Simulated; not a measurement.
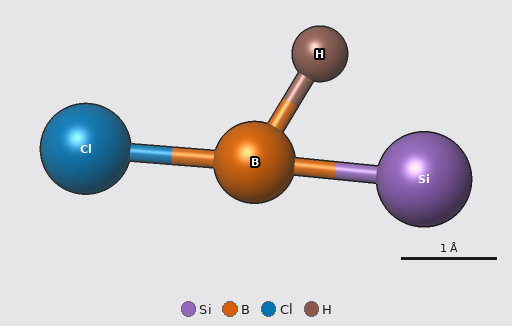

The structure as given in the input (ball-and-stick view, seen on its broad side).

Single-point calculation, with input and output: BSiHCl (charge −1)

The run: single-point calculation of BSiHCl, charge −1. Method and program: RKS PBE-D4/def2-TZVPPD.

The geometry comes from this level: PBE0-D4/def2-TZVPD.

Input file:
```yaml
crystal:
  periodic: [false, false, false]
  atoms:
    - {symbol: Si, position_ang: [-0.181279, 0.682093, -1.521341]}
    - {symbol: B, position_ang: [0.051821, -0.318749, -0.048598]}
    - {symbol: Cl, position_ang: [0.287515, -1.342304, 1.395243]}
    - {symbol: H, position_ang: [-0.158058, 0.978960, 0.174695]}
basis:
  gaussian: {orbitals: "def2-TZVPPD.json"}
total_charge: -1
hamiltonian: {xc: pbe, dispersion: d4}
```

Run on 2 threads of Arm Neoverse V1, 95 GiB of memory available, shared host.

Launched with:
```bash
dft run in.yaml --threads 2 --pin off --events-out ev --progress --plain --max-ram 4352MiB
```

Output:
```
Functional definition: PBE
  name "PBE"
  cite "Perdew, Burke & Ernzerhof, Phys. Rev. Lett. 77, 3865 (1996) doi:10.1103/PhysRevLett.77.3865"
  parent pbe
  parameter kappa = 0.804
  parameter beta = 0.06672455060314922
  exchange = pbe_x(kappa = kappa, mu = beta*pi^2/3)
  correlation = pbe_c(beta = beta)
853 factors; their error is unknown
mean field evaluation 1: about -21077.8148 eV, gradient 4.3e1 eV
mean field evaluation 2: about -21040.6776 eV, gradient 9.3e1 eV
mean field evaluation 4: about -21083.4180 eV, gradient 7.5e0 eV
mean field evaluation 8: about -21083.5274 eV, gradient 9.3e-2 eV
mean field evaluation 16: about -21083.5113 eV, gradient 3.1e-5 eV
mean field -21083.51134492 eV, -774.8047510087 hartree, gradient 3.1e-5 eV, S^2 0.000000; 0 other end points of the search recorded, 0 dependent functions left out
reference -21083.51138822 eV, -774.8047525998 hartree; 19, 19 occupied and 134, 134 virtual orbitals, 853 factors
Total energy: -21083.61859328 eV, -774.8086923131 hartree
```

Summary:

- outcome: converged
- total energy: −21083.6186 eV
- mean-field energy: −21083.5114 eV
- dispersion energy: −0.1072 eV
- SCF solution under orbital rotations: stable
- wall time: 1.5 s (CPU time 2.8 s)
- peak memory: 0.16 GiB
